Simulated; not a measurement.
## NbC (Niobocarbide, Fm-3m): modes against biaxial strain in the (111) plane

Wanted: the shifts of the zone-centre modes of NbC (Niobocarbide, Fm-3m) with strain.

Method: DFT LDA, scalar-relativistic, plane waves, PAW; PAW set soft_1.

### Step 1. Set-up

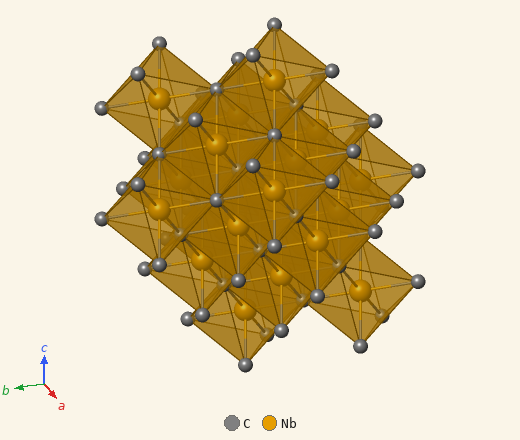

The starting structure, seen from a free direction (carbon grey, niobium orange). 2×1×1 cells are drawn. This picture shows the conventional cell, with its axes. Some periodic images of atoms are drawn too.

### Step 2. A rough relaxation first

The start is far from rest, so a relaxation with loose tolerances brings it close first.

input.yaml reads:

```yaml
crystal:
  lattice:
    - [0.0, 2.23455, 2.23455]
    - [2.23455, 0.0, 2.23455]
    - [2.23455, 2.23455, 0.0]
  atoms:
    - { symbol: C, position: [0.5, 0.5, 0.5] }
    - { symbol: Nb, position: [0.0, 0.0, 0.0] }
kpoints:
  mp_grid: { grid: [8, 8, 8] }
hamiltonian:
  xc: lda
  pseudopotentials: { kind: paw, paw: { folder: soft_1 }, xc_functional: pbe }
scf:
  occupations: { method: gaussian, width: 0.1 }
output:
  forces: true
  stress: true
  eigenvalues: true
relax:
  adjacent_minimum: "off"
  f_tol: 0.05
  max_steps: 80
  cell: { stress_tol: 0.5 }
```

Run with:

```console
dft run input.yaml --threads 4 --pin off --max-ram 10240MiB --backend cpu --events-out ev --progress --plain --runs-dir out
```

Numbers of over 12 decimals in the logs are rounded to 6 here.

What it wrote:

```text
The last accepted step is kept in <dir> (removed where the run ends without a failure and the disk answers)
Engine: dft, aarch64-unknown-linux-gnu
Pseudopotentials: kind: paw
Pseudopotential: C, paw, valence charge 4, recommended cutoff 420 eV (normal), soft_1/C.paw
Pseudopotential: Nb, paw, valence charge 13, recommended cutoff 420 eV (normal), soft_1/Nb.paw
Functional definition: SPW92
[...]
--- Relaxed structure (3 steps of the walk, 3 accepted, 1 SCFs on fresh bases) ---
  F+E_penalty+E_count = -4686.86165543 eV   max|allowed force component| = 1.617e-29 eV/Å   (the final SCF, on the basis selected at the relaxed cell)
  cell:  # Å, volume = 21.7095 Å³
    - [0, 2.214149, 2.214149]
    - [2.214149, 0, 2.214149]
    - [2.214149, 2.214149, 0.0]
  atoms:
    - { symbol: C, position: [0.500000, 0.500000, 0.500000] }
    - { symbol: Nb, position: [0, 0, 0] }
[key lines of the parts left out:]
SCF converged after 7 iterations
Free energy (F): -4686.861655 eV
Fermi energy:    19.254698 eV
P = ⅓ Tr σ = -0.2707 GPa (-2.707 kbar)
```

Run time: 1.3 s. Hardware: 4 threads of Arm Neoverse V1, shared host; peak memory 0.28 GiB.

Relaxation path:

| step | energy less that of the first step (eV) | largest force component (eV/Å) | pressure (GPa) | volume (Å³) |
| --- | --- | --- | --- | --- |
| 1 | 0.0000 | 0.0000 | -8.89 | 22.32 |
| 2 | -0.0133 | 0.0000 | 5.28 | 21.37 |
| 3 | -0.0183 | 0.0000 | -0.23 | 21.71 |
| 4* | -0.0177 | 0.0000 | -0.27 | 21.71 |

Relaxation steps marked * repeat the geometry before them on a plane-wave basis chosen anew for their cell, so energy and pressure can jump there.

The run keeps the 48 symmetry operations that it works with, so distortions that break them were not tested.

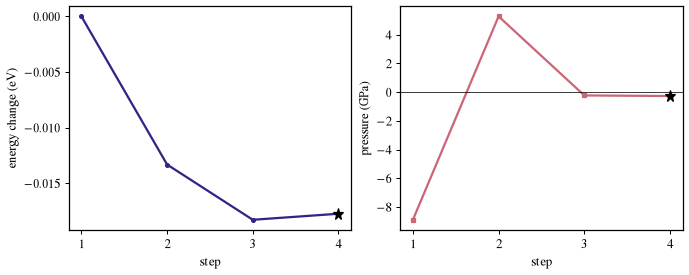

Energy and pressure along the relaxation. Stars mark steps on a basis chosen anew.

| conventional cell, symmetrised | before | after | change |
| --- | --- | --- | --- |
| a (Å) | 4.469 | 4.428 | -0.9 % |
| b (Å) | 4.469 | 4.428 | -0.9 % |
| c (Å) | 4.469 | 4.428 | -0.9 % |
| volume (Å³/atom) | 11.16 | 10.85 | -2.7 % |

Final coordinates:

```xyz
2
Lattice="0.0000 2.2141 2.2141 2.2141 0.0000 2.2141 2.2141 2.2141 0.0000" Properties=species:S:1:pos:R:3 pbc="T T T"
C     2.2141    2.2141    2.2141
Nb    0.0000    0.0000    0.0000
```

Numbers from this step:

| Property | Result |
| --- | --- |
| pressure | -0.2707 GPa |
| volume per atom | 10.85 Å³ |
| gap on the k-mesh | 0 eV |

In this step the volume went from 11.16 to 10.85 Å³/atom.

### Step 3. Bringing the structure to rest

The cell and atoms are relaxed, since residual forces and stress would shift the frequencies.

input.yaml, the sections that differ from step 2:

```yaml
crystal:
  lattice:
    - [0.0, 2.2141489242, 2.2141489242]
    - [2.2141489242, 0.0, 2.2141489242]
    - [2.2141489242, 2.2141489242, 0.0]
  atoms:
    - { symbol: C, position: [0.5, 0.5, 0.5] }
    - { symbol: Nb, position: [0.0, 0.0, 0.0] }
kpoints:
  mp_grid: { grid: [16, 16, 16] }
output:
  forces: true
  stress: true
  eigenvalues: true
  write_density: true
  write_potential: true
  elf: true
  volumetric_format: npy
relax:
  adjacent_minimum: "off"
  f_tol: 0.005
  max_steps: 80
  cell: { stress_tol: 0.05 }
# hamiltonian, scf: as in step 2
```

What it wrote:

```text
[...]
Crystal: 2 atoms, lattice volume = 21.710 Å³
Basis set: ecut = 420 eV, 411 PW (Γ)
Bands: 13, of which v1, the nominal top of the filled ones, is band 9 counted from 1 (8 counted from 0)
Symmetry: 48 space group operations
[...]
k-points: 145 of 4096
[...]
SCF iter   1: F=—  HF=-4689.125783 eV  |F-HF|=—  |Δ(HF+E_count)|=         —  Δρ=1.68e-1  dr2=8.72e0  ethr=3.10e-3  ⟨swp⟩=5.0  Hψ=9159  notcnv=0
[...]
SCF iter   7: F=-4686.868574 eV  HF=-4686.868574 eV  |F-HF|=4.45e-10  |Δ(HF+E_count)|=   1.73e-8  Δρ=3.27e-6  dr2=1.49e-9  ethr=5.88e-10  ⟨swp⟩=9.7  Hψ=11962  notcnv=0
SCF 1 converged in 7 iterations: F = -4686.868574 eV  dr2 = 1.49e-9
[...]
relax step   1: F+E_penalty+E_count = -4686.86857356 eV  Δ(F+E_penalty+E_count) = +0.000e0 eV  max|allowed force component| = 4.667e-30 eV/Å  Δτ_max = 0.0000 Å  P = -0.296 GPa  Ω = 21.710 Å³  (7 SCF iters, dr2 threshold 1.00e-7 eV, accepted)
Crystal: 2 atoms, lattice volume = 21.681 Å³
[...]
SCF iter   6: F=-4686.868618 eV  HF=-4686.868618 eV  |F-HF|=9.09e-13  |Δ(HF+E_count)|=  2.73e-12  Δρ=6.16e-8  dr2=1.02e-12  ethr=1.00e-12  ⟨swp⟩=4.0  Hψ=7460  notcnv=0
SCF 2 converged in 6 iterations: F = -4686.868618 eV  dr2 = 1.02e-12
relax step   2: F+E_penalty+E_count = -4686.86861844 eV  Δ(F+E_penalty+E_count) = -4.489e-5 eV  max|allowed force component| = 2.465e-30 eV/Å  Δτ_max = 0.0000 Å  P = +0.141 GPa  Ω = 21.681 Å³  energy of the carried Pulay correction = +3.109e-5 eV  (6 SCF iters, dr2 threshold 2.00e-7 eV, accepted)
Crystal: 2 atoms, lattice volume = 21.690 Å³
[...]
SCF iter   6: F=-4686.868612 eV  HF=-4686.868612 eV  |F-HF|=9.09e-13  |Δ(HF+E_count)|=  9.09e-13  Δρ=2.22e-8  dr2=1.24e-13  ethr=1.00e-12  ⟨swp⟩=3.5  Hψ=6607  notcnv=0
SCF 3 converged in 6 iterations: F = -4686.868612 eV  dr2 = 1.24e-13
relax step   3: F+E_penalty+E_count = -4686.86861244 eV  Δ(F+E_penalty+E_count) = +6.007e-6 eV  max|allowed force component| = 1.167e-30 eV/Å  Δτ_max = 0.0000 Å  P = -0.000 GPa  Ω = 21.690 Å³  energy of the carried Pulay correction = +2.107e-5 eV  (6 SCF iters, accepted)
[...]
SCF iter   1: F=—  HF=-4686.868605 eV  |F-HF|=—  |Δ(HF+E_count)|=         —  Δρ=1.32e-6  dr2=2.25e-10  ethr=2.90e-8  ⟨swp⟩=3.2  Hψ=15048  notcnv=0
eigensolver tolerance schedule: the retry pair's looser diagonalisation over-reported the residual by 21939.24 of it (diagonalisation noise at 0.26 of the residual, at the tolerance the schedule requests for it); recorded, not acted on — ethr = c·dr2/N_el stays at c = 1.0e-1
[...]
SCF iter   2: F=—  HF=-4686.868604 eV  |F-HF|=—  |Δ(HF+E_count)|=   9.37e-7  Δρ=5.82e-7  dr2=1.91e-11  ethr=1.32e-12  ⟨swp⟩=3.0  Hψ=3887  notcnv=0
[...]
SCF iter   7: F=-4686.868604 eV  HF=-4686.868604 eV  |F-HF|=9.09e-13  |Δ(HF+E_count)|=  2.73e-12  Δρ=8.54e-10  dr2=1.63e-16  ethr=1.00e-12  ⟨swp⟩=1.9  Hψ=4750  notcnv=0
SCF 4 converged in 7 iterations: F = -4686.868604 eV  dr2 = 1.63e-16
relax step   4: F+E_penalty+E_count = -4686.86860383 eV  Δ(F+E_penalty+E_count) = +8.606e-6 eV  max|allowed force component| = 1.972e-30 eV/Å  Δτ_max = 0.0000 Å  P = -0.002 GPa  Ω = 21.690 Å³  stress off target by 1.53e-3 GPa  SCF on the basis re-selected at this cell (its energy is not comparable with the rows above)  (7 SCF iters)
[...]
SCF converged after 7 iterations
Free energy (F): -4686.868604 eV
[...]
Internal energy: -4686.865032 eV  (E = F + TS)
E sigma→0 (E₀):  -4686.866818 eV
Entropy (-TS):   -0.003571 eV (-1.786 meV/atom)
Fermi energy:    19.111644 eV
[...]
--- Stress (GPa, compression-positive) ---
       -0.001532      -0.000000      -0.000000
       -0.000000      -0.001532       0.000000
       -0.000000      -0.000000      -0.001532
  P = ⅓ Tr σ = -0.0015 GPa (-0.015 kbar)
--- Band table (eV; the first three rows and the last of 145) ---
  k-point 0: bands = [... 5 lower, 17.7524, 17.7524, 17.7524, 18.9001, 18.9001, 18.9001, 19.5130, 19.5130]
  k-point 1: bands = [... 5 lower, 17.2873, 17.5896, 17.5896, 18.3017, 18.3017, 19.1751, 20.4776, 20.4776]
  k-point 2: bands = [... 5 lower, 16.3961, 16.7928, 16.7928, 18.3716, 18.3716, 19.5686, 21.8038, 21.8038]
  k-point 144: bands = [... 5 lower, 14.3861, 14.7012, 14.7012, 20.7188, 20.7188, 22.5283, 24.5471, 24.8879]
--- Relaxed structure (3 steps of the walk, 3 accepted, 1 SCFs on fresh bases) ---
[...]
cell:  # Å, volume = 21.6903 Å³
    - [0, 2.213495, 2.213495]
    - [2.213495, 0, 2.213495]
    - [2.213495, 2.213495, 0]
  atoms:
    - { symbol: C, position: [0.5, 0.5, 0.5] }
    - { symbol: Nb, position: [0, 0, 0] }
```

Run time: 3.4 s. Hardware: 4 threads; peak memory 0.34 GiB; 12 s of CPU time.

Little changed from the start: no atom moved by 0.005 Å and no cell edge by 0.1 %.

This step gave:

* pressure: -0.001532 GPa

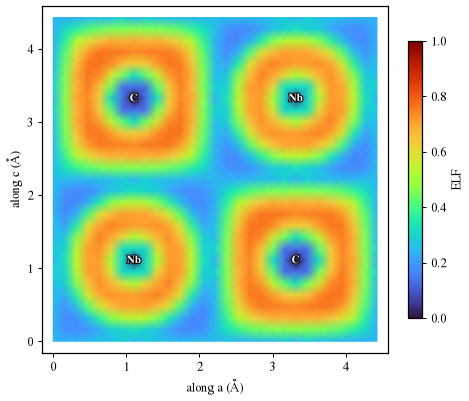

ELF in the ac plane of the conventional cell at fractional y = 0.000, with atoms of C and Nb within 0.2 Å of it. It is the smooth field of the valence electrons, not physical close to the nuclei. The map starts off the cell's origin, so that atoms lie inside it.

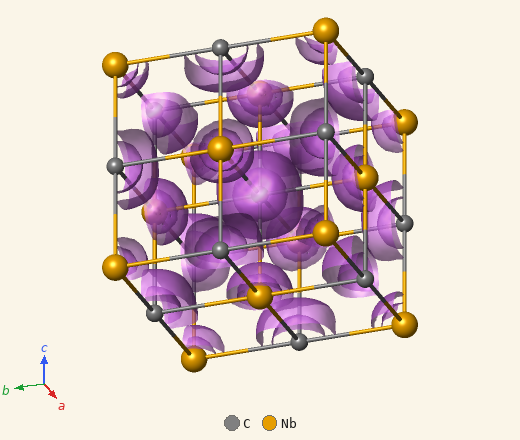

Surface of ELF = 0.7.

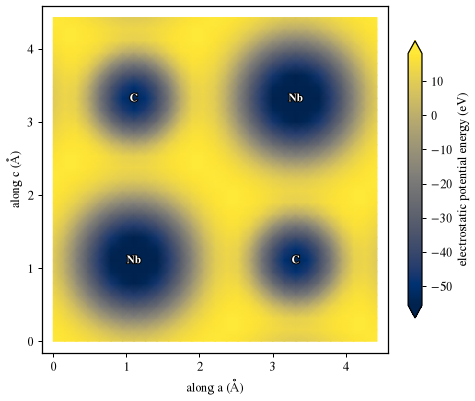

Electrostatic potential energy in the ac plane of the conventional cell at fractional y = 0.000, with atoms of C and Nb within 0.2 Å of it. With pseudopotentials it is smooth inside the atoms' cores, unlike the true potential. The map starts off the cell's origin, so that atoms lie inside it.

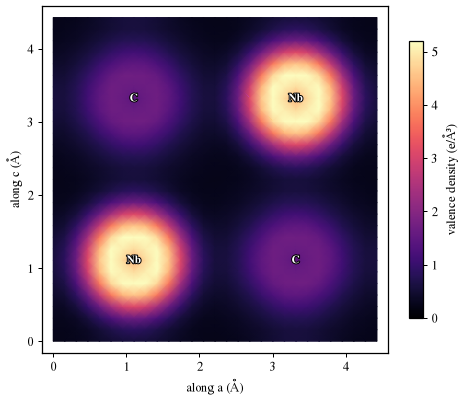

Valence density in the ac plane of the conventional cell at fractional y = 0.000, with atoms of C and Nb within 0.2 Å of it. It is the smooth field of the valence electrons, not physical close to the nuclei. The map starts off the cell's origin, so that atoms lie inside it.

In this step the volume went from 10.85 to 10.85 Å³/atom.

### Step 4. Tight relaxation

Phonons need small forces and stress, so the relaxation is finished with tight tolerances on 16×16×16 k points.

input.yaml, the sections that differ from step 3:

```yaml
crystal:
  lattice:
    - [0.0, 2.2134952015, 2.2134952015]
    - [2.2134952015, 0.0, 2.2134952015]
    - [2.2134952015, 2.2134952015, 0.0]
  atoms:
    - { symbol: C, position: [0.5, 0.5, 0.5] }
    - { symbol: Nb, position: [0.0, 0.0, 0.0] }
scf:
  occupations: { method: methfessel_paxton, width: 0.2 }
output:
  forces: true
  stress: true
  eigenvalues: true
relax:
  adjacent_minimum: "off"
  f_tol: 0.001
  max_steps: 60
  cell: { stress_tol: 0.01 }
# kpoints, hamiltonian: as in step 3
```

What it wrote:

```text
[...]
Crystal: 2 atoms, lattice volume = 21.690 Å³
Basis set: ecut = 420 eV, 411 PW (Γ)
Bands: 13, of which v1, the nominal top of the filled ones, is band 9 counted from 1 (8 counted from 0)
Symmetry: 48 space group operations
[...]
k-points: 145 of 4096
[...]
k-point 144: bands = [... 5 lower, 14.3873, 14.7025, 14.7025, 20.7203, 20.7203, 22.5300, 24.5490, 24.8900, ... 4 higher]
--- Relaxed structure (2 steps of the walk, 2 accepted, 1 SCFs on fresh bases) ---
[...]
cell:  # Å, volume = 21.6888 Å³
    - [0, 2.213445, 2.213445]
    - [2.213445, 0, 2.213445]
    - [2.213445, 2.213445, 0]
  atoms:
    - { symbol: C, position: [0.5, 0.5, 0.5] }
    - { symbol: Nb, position: [0, 0, 0] }
[key lines of the parts left out:]
SCF converged after 4 iterations
Free energy (F): -4686.866818 eV
Fermi energy:    19.119380 eV
P = ⅓ Tr σ = 0.0073 GPa (0.073 kbar)
```

Wall time 2.8 s (4 threads); peak memory 0.35 GiB; 10 s of CPU time.

Little changed from the start: no atom moved by 0.005 Å and no cell edge by 0.1 %.

This step gave:

```yaml
pressure: 0.007307 GPa
volume_per_atom: 10.84 Å³
```

The forces vanish by symmetry and the pressure is 0.007 GPa, within the tolerances set. The cell now holds 10.84 Å³/atom.

### Step 5. Modes at rest

The force constants come from the linear response of the density to a displacement.

The modes at rest are the reference of the series.

input.yaml, the sections that differ from step 4:

```yaml
crystal:
  lattice:
    - [0.0, 2.2134451066, 2.2134451066]
    - [2.2134451066, 0.0, 2.2134451066]
    - [2.2134451066, 2.2134451066, 0.0]
  atoms:
    - { symbol: C, position: [0.5, 0.5, 0.5] }
    - { symbol: Nb, position: [0.0, 0.0, 0.0] }
output:
  eigenvalues: true
phonons:
  method: dfpt
# kpoints, hamiltonian, scf: as in step 4
# relax: removed
```

What it wrote:

```text
[...]
Crystal: 2 atoms, lattice volume = 21.689 Å³
Basis set: ecut = 420 eV, 411 PW (Γ), exchange–correlation on 48×48×48 points (8 copies of the dense FFT grid, shifted against one another)
Bands: 13, of which v1, the nominal top of the filled ones, is band 9 counted from 1 (8 counted from 0)
Symmetry: 48 space group operations
k-points: 349 of 4096 (irreducible under 8 space group operations, time reversal used)
[...]
SCF iter   1: F=—  HF=-4689.125386 eV  |F-HF|=—  |Δ(HF+E_count)|=         —  Δρ=1.68e-1  dr2=8.72e0  ethr=3.10e-3  ⟨swp⟩=5.0  Hψ=48777  notcnv=0  defer=4
[...]
SCF iter   9: F=-4686.866818 eV  HF=-4686.866818 eV  |F-HF|=5.46e-12  |Δ(HF+E_count)|=  2.73e-12  S|Δr|=    0.00e0  Δρ=1.32e-7  dr2=5.42e-12  ethr=1.00e-12  ⟨swp⟩=10.5  Hψ=29920  notcnv=0
SCF 1 converged in 9 iterations: F = -4686.866818 eV  dr2 = 5.42e-12
[...]
DFPT response loops at Γ: preconditioner auto → Kerker (q_TF=auto, 2.620 Å⁻¹) (partly filled bands, converged f_vac=0.000); β = 1.00, the filter's whole step (`scf.mixing.beta` (0.50) is not read by the response loops under this deck's `scf.mixing.preconditioner`; to damp them name `kerker` or `kerker_dos`, under which they read `scf.mixing.beta`, and type it under 1.00, their step now; both keys bind the ground state too); Broyden in place of MSR1
SCF converged after 9 iterations
[...]
Free energy (F): -4686.866818 eV
[...]
Internal energy: -4686.866613 eV  (E = F + TS)
E sigma→0 (E₀):  -4686.866767 eV
Entropy (-TS):   -0.000205 eV (-0.103 meV/atom)
Fermi energy:    19.119379 eV
Step filling:    the computed levels leave a gap of 0.0000 eV = 0.0 smearing widths at the electron count; against every level under it full and every level over it empty, smearing changes F+E_penalty+E_count by +0.083 meV and its σ→0 estimate by +0.134 meV
[...]
--- Band table (eV; the first three rows and the last of 349) ---
  k-point 0: bands = [... 5 lower, 17.7537, 17.7537, 17.7537, 18.9015, 18.9015, 18.9015, 19.5144, 19.5144, ... 4 higher]
  k-point 1: bands = [... 5 lower, 17.2885, 17.5909, 17.5909, 18.3031, 18.3031, 19.1765, 20.4791, 20.4791, ... 4 higher]
  k-point 2: bands = [... 5 lower, 16.3973, 16.7940, 16.7940, 18.3729, 18.3729, 19.5700, 21.8054, 21.8054, ... 4 higher]
  k-point 348: bands = [... 5 lower, 14.3873, 14.7025, 14.7025, 20.7203, 20.7203, 22.5300, 24.5490, 24.8900, ... 4 higher]
--- Phonons (Γ-DFPT): 2 representative perturbations + reference, on 349 of 4096 k-points (Σ response iterations 6) ---
  k mesh reduced under 8 symmetry operations, with k and −k counted as one. Each operation leaves every solved perturbation unchanged. A smaller set is not used because it would not reduce the number of displacements times k-points to solve
  ASR residual: 9.291e-5 → 0.000e0 eV/Å²; symmetrization residual: 4.130e-8 eV/Å²
  ASR residual per site (eV/Å²): 2.26e-5 9.29e-5
  Γ frequencies (cm⁻¹): 0.00 0.00 0.00 554.57 554.57 554.57
  non-analytic LO–TO correction: not included (Born effective charges unavailable; polar crystals: no LO–TO splitting at Γ)
```

It took 8.9 s on 4 threads; peak memory 0.58 GiB; 33 s of CPU time.

The column dr2 measures how far the density is from self-consistency, as an energy; F and HF (Harris–Foulkes) agree once it is small.

This step gave:

```
sum-rule residual before enforcement                    : 9.29e-5 eV/Å²
point group                                             : m-3m
highest optical mode at the zone centre (no LO-TO term) : 554.6 cm⁻¹
lowest optical zone-centre mode                         : 554.6 cm⁻¹
```

Patterns of degenerate modes are one choice out of their space. The modes at Γ (shares of kinetic energy by element, %):

| mode | frequency (cm⁻¹) | symmetry | C % | Nb % |
| --- | --- | --- | --- | --- |
| 1 | 0.0 | acoustic | 11 | 89 |
| 2 | 0.0 | acoustic | 11 | 89 |
| 3 | 0.0 | acoustic | 11 | 89 |
| 4 | 554.6 | T1u | 89 | 11 |
| 5 | 554.6 | T1u | 89 | 11 |
| 6 | 554.6 | T1u | 89 | 11 |

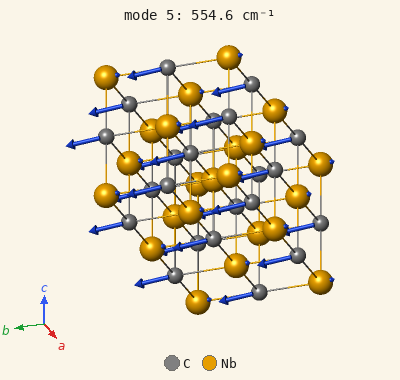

Displacement patterns of mode 5 at Γ; arrows are exaggerated. 2×1×1 conventional cells are drawn. Some periodic images of atoms are drawn too.

Before it was imposed, the acoustic sum rule was missed by 9.3e-5 eV/Å². Small misses are needed for a sound result but don't prove that mesh and cutoff are converged. The lowest optical mode is real, 555 cm⁻¹.

### Step 6. A member of the series: biaxial strain of +4 % in the (111) plane

The cell takes a biaxial strain of +4 % in the (111) plane. The strained lengths are held, while the rest of the cell and the atoms relax.

input.yaml, the sections that differ from step 5:

```yaml
crystal:
  lattice:
    - [-0.0907496754, 2.2112332354, 2.2112332354]
    - [2.2112332354, -0.0907496754, 2.2112332354]
    - [2.2112332354, 2.2112332354, -0.0907496754]
  atoms:
    - { symbol: C, position: [0.5, 0.5, 0.5] }
    - { symbol: Nb, position: [0.0, 0.0, 0.0] }
  conventional_axes: [[-1, 1, 0], [0, -1, 1], [1, 1, 1]]
output:
  forces: true
  stress: true
  eigenvalues: true
relax:
  adjacent_minimum: "off"
  f_tol: 0.001
  max_steps: 60
  cell: { stress_tol: 0.01, fix: [a, b, gamma] }
# kpoints, hamiltonian, scf: as in step 5
# phonons: removed
```

What it wrote:

```text
[...]
Crystal: 2 atoms, lattice volume = 22.954 Å³
Basis set: ecut = 420 eV, 447 PW (Γ)
Bands: 13, of which v1, the nominal top of the filled ones, is band 9 counted from 1 (8 counted from 0)
Symmetry: 12 space group operations
[...]
k-points: 417 of 4096
[...]
k-point 416: bands = [... 5 lower, 10.6623, 12.7038, 12.7038, 20.4635, 20.4635, 21.8439, 23.5360, 27.1034, ... 4 higher]
--- Relaxed structure (5 steps of the walk, 4 accepted, 2 SCFs on fresh bases) ---
[...]
cell:  # Å, volume = 22.7919 Å³
    - [-0.100966, 2.201016, 2.201016]
    - [2.201016, -0.100966, 2.201016]
    - [2.201016, 2.201016, -0.100966]
  atoms:
    - { symbol: C, position: [0.500000, 0.500000, 0.500000] }
    - { symbol: Nb, position: [0, 0, 0] }
[key lines of the parts left out:]
SCF converged after 4 iterations
Free energy (F): -4686.740688 eV
Fermi energy:    18.094204 eV
P = ⅓ Tr σ = -14.7502 GPa (-147.502 kbar)
```

Wall time 17 s (4 threads); peak memory 0.45 GiB; 65 s of CPU time.

The steps of the relaxation:

| step | energy less that of the first step (eV) | largest force component (eV/Å) | pressure (GPa) | volume (Å³) |
| --- | --- | --- | --- | --- |
| 1 | 0.0000 | 0.0000 | -16.65 | 22.95 |
| 2 | -0.0001 | 0.0000 | -12.67 | 22.62 |
| 3 | -0.0019 | 0.0000 | -14.78 | 22.79 |
| 4 | -0.0019 | 0.0000 | -14.75 | 22.79 |
| 5* | -0.0018 | 0.0000 | -14.76 | 22.79 |
| 6 | -0.0018 | 0.0000 | -14.75 | 22.79 |
| 7* | -0.0018 | 0.0000 | -14.75 | 22.79 |

Relaxation steps marked * repeat the geometry before them on a plane-wave basis chosen anew for their cell, so energy and pressure can jump there. Relaxation step 2 was tried and not accepted.

The run keeps the 12 symmetry operations that it works with, so distortions that break them were not tested.

| conventional cell, symmetrised | before | after | change |
| --- | --- | --- | --- |
| a (Å) | 3.255 | 3.255 | +0.0 % |
| b (Å) | 3.255 | 3.255 | +0.0 % |
| c (Å) | 7.503 | 7.450 | -0.7 % |
| volume (Å³/atom) | 11.48 | 11.40 | -0.7 % |

Final coordinates:

```
C Nb
1.0
    -0.10097    2.20102    2.20102
     2.20102   -0.10097    2.20102
     2.20102    2.20102   -0.10097
C Nb
1 1
Direct
  0.50000 0.50000 0.50000
  0.00000 0.00000 0.00000
```

Numbers from this step:

```yaml
pressure: -14.75 GPa
volume_per_atom: 11.40 Å³
```

The forces vanish by symmetry.

The cell shrank by 0.7 % in volume.

(Continued in part 2 of 2.)

[Logs are printed without paths, hosts, clocks, repeated set-up lines and the standing remarks that a program may print on its own settings, such as how far it seeks lower states.]

[Hosts, paths, dates, database ids (printed as entryN), source tags and the programs' standing remarks are cut or masked in the printed files.]
